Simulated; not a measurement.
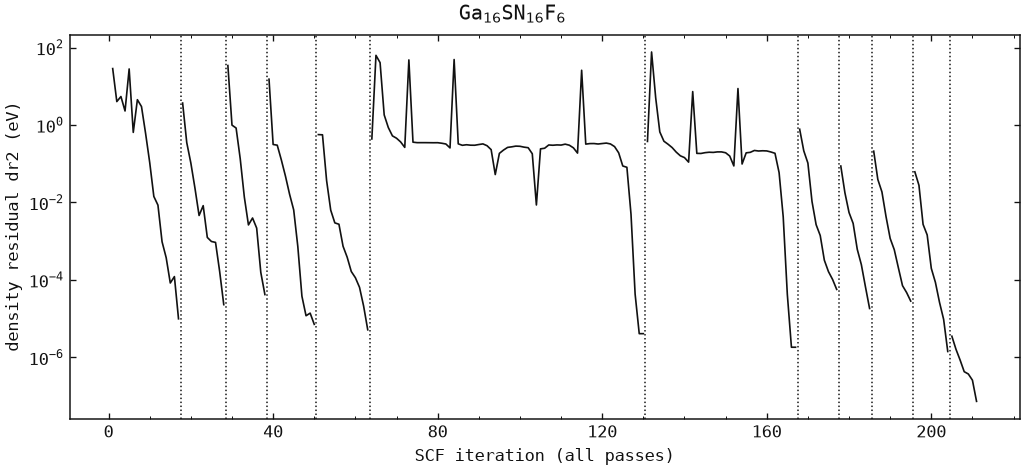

The plot shows the SCF iterations of a calculation: density residual dr2. Each stretch between dotted lines is the SCF of one geometry step of a relaxation. The starting density is a sum of atomic densities corrected by a trained network.

Program: an electronic-structure code.

```
crystal:
  lattice:
    - [6.4368578516, 0.0, 0.0]
    - [-3.2184289258, 5.57448242, 0.0]
    - [0.0, 0.0, 29.6708192675]
  atoms:
    - { symbol: "N", position: [0.1666666667, 0.3333333333, 0.2696251805] }
    - { symbol: "N", position: [0.1666666667, 0.8333333333, 0.2696251805] }
    - { symbol: "N", position: [0.6666666667, 0.3333333333, 0.2696251805] }
    - { symbol: "N", position: [0.6666666667, 0.8333333333, 0.2696251805] }
    - { symbol: Ga, position: [0.3333333333, 0.1666666667, 0.2914066356] }
    - { symbol: Ga, position: [0.3333333333, 0.6666666667, 0.2914066356] }
    - { symbol: Ga, position: [0.8333333333, 0.1666666667, 0.2914066356] }
    - { symbol: Ga, position: [0.8333333333, 0.6666666667, 0.2914066356] }
    - { symbol: "N", position: [0.3333333333, 0.1666666667, 0.3579784947] }
    - { symbol: "N", position: [0.3333333333, 0.6666666667, 0.3579784947] }
    - { symbol: "N", position: [0.8333333333, 0.1666666667, 0.3579784947] }
    - { symbol: "N", position: [0.8333333333, 0.6666666667, 0.3579784947] }
    - { symbol: Ga, position: [0.1666666667, 0.3333333333, 0.3797599497] }
    - { symbol: Ga, position: [0.1666666667, 0.8333333333, 0.3797599497] }
    - { symbol: Ga, position: [0.6666666667, 0.3333333333, 0.3797599497] }
    - { symbol: Ga, position: [0.6666666667, 0.8333333333, 0.3797599497] }
    - { symbol: "N", position: [0.1666666667, 0.3333333333, 0.4486123916] }
    - { symbol: "N", position: [0.1666666667, 0.8333333333, 0.4486123916] }
    - { symbol: "N", position: [0.6666666667, 0.3333333333, 0.4486123916] }
    - { symbol: "N", position: [0.6666666667, 0.8333333333, 0.4486123916] }
    - { symbol: Ga, position: [0.3333333333, 0.1666666667, 0.4673301015] }
    - { symbol: Ga, position: [0.3333333333, 0.6666666667, 0.4673301015] }
    - { symbol: Ga, position: [0.8333333333, 0.1666666667, 0.4673301015] }
    - { symbol: Ga, position: [0.8333333333, 0.6666666667, 0.4673301015] }
    - { symbol: "N", position: [0.3333333333, 0.1666666667, 0.5375799606] }
    - { symbol: "N", position: [0.3333333333, 0.6666666667, 0.5375799606] }
    - { symbol: "N", position: [0.8333333333, 0.1666666667, 0.5375799606] }
    - { symbol: "N", position: [0.8333333333, 0.6666666667, 0.5375799606] }
    - { symbol: Ga, position: [0.1666666667, 0.3333333333, 0.5567063876] }
    - { symbol: Ga, position: [0.1666666667, 0.8333333333, 0.5567063876] }
    - { symbol: Ga, position: [0.6666666667, 0.3333333333, 0.5567063876] }
    - { symbol: Ga, position: [0.6666666667, 0.8333333333, 0.5567063876] }
    - { symbol: S, position: [0.25, 0.25, 0.6908449149] }
    - { symbol: F, position: [-0.0333939651, 0.1121129372, 0.6908449149] }
    - { symbol: F, position: [0.5333939651, 0.3878870628, 0.6908449149] }
    - { symbol: F, position: [0.2456006837, 0.0023739688, 0.6908449149] }
    - { symbol: F, position: [0.2543993163, 0.4976260312, 0.6908449149] }
    - { symbol: F, position: [0.25, 0.25, 0.744095888] }
    - { symbol: F, position: [0.25, 0.25, 0.6375939418] }
basis:
  ecutwfc: 420
kpoints:
  mp_grid: { grid: [3, 3, 1] }
hamiltonian:
  xc: pbe
scf:
  occupations: { method: gaussian, width: 0.05 }
output:
  forces: true
  eigenvalues: true
  write_density: true
  write_potential: true
  elf: true
  volumetric_format: npy
relax:
  adjacent_minimum: "off"
  f_tol: 0.04
  max_steps: 100
  constraints: [{ sites: [0, 1, 2, 3, 4, 5, 6, 7, 8, 9, 10, 11, 12, 13, 14, 15] }]
efield:
  axis: 3
  dipole_correction: true
  ramp_width: 0.04
```

Command:
```bash
dft run input.yaml --threads 4 --pin off --max-ram 10240MiB --backend cpu --events-out ev --progress --plain --runs-dir out
```

Q: Was self-consistency reached?

A: It converged, after 211 iterations in all. There are 12 passes, of 17, 11, 10, 12, 13, 67, 37, 10, 8, 10, 9 and 7 iterations. In pass 6 (steps counted along the axis), the residual falls unevenly and jumps up by a factor of two or more 6 times on the way down, most sharply at step 84 (by a factor of about 200). After iteration 125 the program gave up density mixing and went on by direct minimisation of the free energy. The state reached needn't be the lowest one. The relaxation met its thresholds.

The PBE relaxation behind this (39 atoms in its input) needed 28 min of wall time on 4 threads of Arm Neoverse V2, with a peak memory of 5.1 GiB. The host was shared, so the time is rough. The program was a development build.
